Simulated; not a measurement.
## Geometry relaxation, with input and output: HF

The run: geometry relaxation of HF. Method and program: RKS PBE0-D4/def2-TZVP.

Figures and captions count atoms from 1; the log counts them from 0 in places.

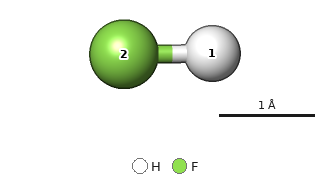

Figure 1. The structure as given in the input (ball-and-stick view, seen on its broad side; atoms are numbered from 1 in the order of the input). Bond lengths as drawn: F–H 0.94 Å.

Summary:

| quantity | value |
| --- | --- |
| outcome | converged |
| total energy | −2731.8032 eV |
| mean-field energy | −2731.8017 eV |
| dispersion energy | −0.0015 eV |
| SCF solution under orbital rotations | stable |
| largest force (length of the vector) at the end | under 0.001 eV/Å |
| dipole moment | 1.93 D |
| hardware | 4 threads of Arm Neoverse V2, 23 GiB of memory available, shared host |
| peak memory | 0.5 GiB |

The input:
```yaml
crystal:
  periodic: [false, false, false]
  atoms:
    - {symbol: H, position_ang: [-0.843253, -1.590453, -0.978186]}
    - {symbol: F, position_ang: [-0.702861, -1.738321, -1.893310]}
basis:
  gaussian: {orbitals: def2-TZVP}
hamiltonian: {xc: pbe0, dispersion: d4}
relax: {f_tol: 0.005, max_steps: 200}
```

Command:
```bash
dft run in.yaml --threads 4 --pin off --events-out ev --progress --plain --max-ram 9574MiB
```

The program's output:
```
Functional definition: PBE0
  name "PBE0"
  cite "Adamo & Barone, J. Chem. Phys. 110, 6158 (1999) doi:10.1063/1.478522"
  cite "Perdew, Burke & Ernzerhof, Phys. Rev. Lett. 77, 3865 (1996) doi:10.1103/PhysRevLett.77.3865"
  parent pbe
  parameter a = 0.25
  parameter kappa = 0.804
  parameter beta = 0.06672455060314922
  exchange = (1 - a)*pbe_x(kappa = kappa, mu = beta*pi^2/3) + a*exact_x
  correlation = pbe_c(beta = beta)
200 factors; their error is unknown
mean field evaluation 1: about -2730.4111 eV, gradient 3.1e1 eV
mean field evaluation 2: about -2729.0875 eV, gradient 4.6e1 eV
mean field evaluation 4: about -2731.7801 eV, gradient 1.3e-1 eV
mean field evaluation 8: about -2731.7928 eV, gradient 1.1e-2 eV
mean field -2731.79276972 eV, -100.3915326115 hartree, gradient 6.8e-6 eV, S^2 0.000000; 0 other end points of the search recorded, 0 dependent functions left out
the calculation of the forces begins
reference -2731.79277841 eV, -100.3915329309 hartree; 5, 5 occupied and 32, 32 virtual orbitals, 200 factors
relax step   1: F+E_penalty+E_count = -2731.79428875 eV  Δ(F+E_penalty+E_count) = +0.000e0 eV  max|allowed force component| = 9.742e-1 eV/Å  Δτ_max = 0.0000 Å  (21 SCF iters, accepted)
these checks for a lower state are left out or cut short: starts, cluster_reference, orbital_swaps, neighbouring_geometries, increment
200 factors; their error is unknown
mean field evaluation 16: about -2731.7886 eV, gradient 2.1e-3 eV
mean field -2731.80128660 eV, -100.3918456013 hartree, gradient 2.4e-5 eV, S^2 0.000000; 0 other end points of the search recorded, 0 dependent functions left out
the calculation of the forces begins
reference -2731.80129510 eV, -100.3918459134 hartree; 5, 5 occupied and 32, 32 virtual orbitals, 200 factors
relax step   2: F+E_penalty+E_count = -2731.80280111 eV  Δ(F+E_penalty+E_count) = -8.512e-3 eV  max|allowed force component| = 2.164e-1 eV/Å  Δτ_max = 0.0069 Å  (25 SCF iters, accepted)
these checks for a lower state are left out or cut short: starts, cluster_reference, orbital_swaps, neighbouring_geometries, increment
200 factors; their error is unknown
mean field -2731.80169914 eV, -100.3918607615 hartree, gradient 2.5e-5 eV, S^2 0.000000; 0 other end points of the search recorded, 0 dependent functions left out
the calculation of the forces begins
reference -2731.80170757 eV, -100.3918610715 hartree; 5, 5 occupied and 32, 32 virtual orbitals, 200 factors
relax step   3: F+E_penalty+E_count = -2731.80321237 eV  Δ(F+E_penalty+E_count) = -4.113e-4 eV  max|allowed force component| = 1.014e-2 eV/Å  Δτ_max = 0.0019 Å  (25 SCF iters, accepted)
these checks for a lower state are left out or cut short: starts, cluster_reference, orbital_swaps, neighbouring_geometries, increment
200 factors; their error is unknown
mean field evaluation 32: about -2731.7890 eV, gradient 2.0e-5 eV
mean field -2731.80169952 eV, -100.3918607757 hartree, gradient 2.5e-5 eV, S^2 0.000000; 0 other end points of the search recorded, 0 dependent functions left out
the calculation of the forces begins
reference -2731.80170796 eV, -100.3918610859 hartree; 5, 5 occupied and 32, 32 virtual orbitals, 200 factors
relax step   4: F+E_penalty+E_count = -2731.80321285 eV  Δ(F+E_penalty+E_count) = -4.809e-7 eV  max|allowed force component| = 6.861e-3 eV/Å  Δτ_max = 0.0001 Å  (25 SCF iters, accepted)
these checks for a lower state are left out or cut short: starts, cluster_reference, orbital_swaps, neighbouring_geometries, increment
200 factors; their error is unknown
mean field -2731.80169997 eV, -100.3918607921 hartree, gradient 2.5e-5 eV, S^2 0.000000; 0 other end points of the search recorded, 0 dependent functions left out
the calculation of the forces begins
reference -2731.80170840 eV, -100.3918611022 hartree; 5, 5 occupied and 32, 32 virtual orbitals, 200 factors
relax step   5: F+E_penalty+E_count = -2731.80321326 eV  Δ(F+E_penalty+E_count) = -4.071e-7 eV  max|allowed force component| = 1.735e-6 eV/Å  Δτ_max = 0.0001 Å  (25 SCF iters, accepted)
200 factors; their error is unknown
mean field evaluation 64: about -2731.8017 eV, gradient 1.7e-4 eV
```

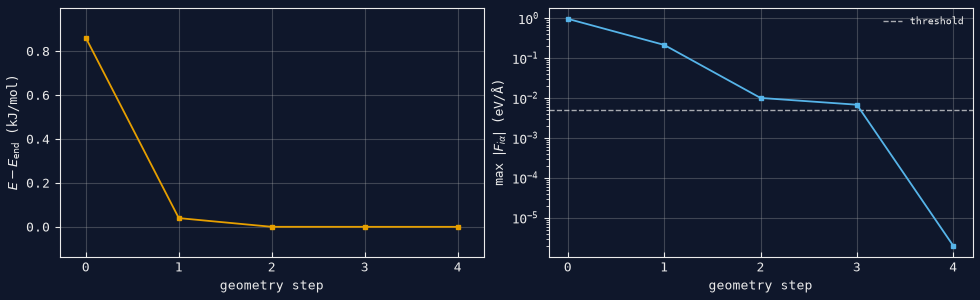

Figure 2. Progress of the relaxation, step by step (the first geometry is step 0 here and step 1 in the log). The energy falls by 0.86 kJ/mol in 4 geometry steps. The largest force component goes from 0.97 to under 0.0001 eV/Å. The largest moves after the best rigid fit, 0.009 Å, are those of H1 and F2. By element the largest moves are H 0.009 Å, F 0.009 Å. Among the contacts that change: H1–F2 0.938 → 0.920 Å. (Atoms are counted from 1 in the order of the input.)

```
mean field -2731.80169997 eV, -100.3918607921 hartree, gradient 2.5e-5 eV, S^2 0.000000; 1 other end points of the search recorded, 0 dependent functions left out
the calculation of the forces begins
reference -2731.80170840 eV, -100.3918611022 hartree; 5, 5 occupied and 32, 32 virtual orbitals, 200 factors
Total energy: -2731.80322170 eV, -100.3919167147 hartree
Atom 0 at    -0.841942    -1.591834    -0.986732 Å, force     0.000000    -0.000000    -0.000002 eV/Å
Atom 1 at    -0.704172    -1.736940    -1.884764 Å, force    -0.000000     0.000000     0.000002 eV/Å
Dipole moment:    -0.060020     0.063216     0.391231 e Å
```

Trajectory as extended XYZ (Å, eV, eV/Å), 5 frames, from step=1 to step=5:
```
2
Properties=species:S:1:pos:R:3:forces:R:3 step=1 energy=-2731.79429
H    -0.8433   -1.5905   -0.9782    0.1495  -0.1574  -0.9742
F    -0.7029   -1.7383   -1.8933   -0.1495   0.1574   0.9742
2
Properties=species:S:1:pos:R:3:forces:R:3 step=2 energy=-2731.80280
H    -0.8422   -1.5915   -0.9849    0.0332  -0.0350  -0.2164
F    -0.7039   -1.7372   -1.8866   -0.0332   0.0350   0.2164
2
Properties=species:S:1:pos:R:3:forces:R:3 step=3 energy=-2731.80321
H    -0.8419   -1.5918   -0.9868   -0.0016   0.0016   0.0101
F    -0.7042   -1.7369   -1.8847    0.0016  -0.0016  -0.0101
2
Properties=species:S:1:pos:R:3:forces:R:3 step=4 energy=-2731.80321
H    -0.8420   -1.5918   -0.9867    0.0011  -0.0011  -0.0069
F    -0.7042   -1.7369   -1.8848   -0.0011   0.0011   0.0069
2
Properties=species:S:1:pos:R:3:forces:R:3 step=5 energy=-2731.80321
H    -0.8419   -1.5918   -0.9867    0.0000   0.0000   0.0000
F    -0.7042   -1.7369   -1.8848    0.0000   0.0000   0.0000
```

The PBE0-D4/def2-TZVP relaxation behind this (2 atoms in its input) took 0.5 s (wall time) on 4 threads of Arm Neoverse V2. The machine was shared with other jobs. The program was a development build.
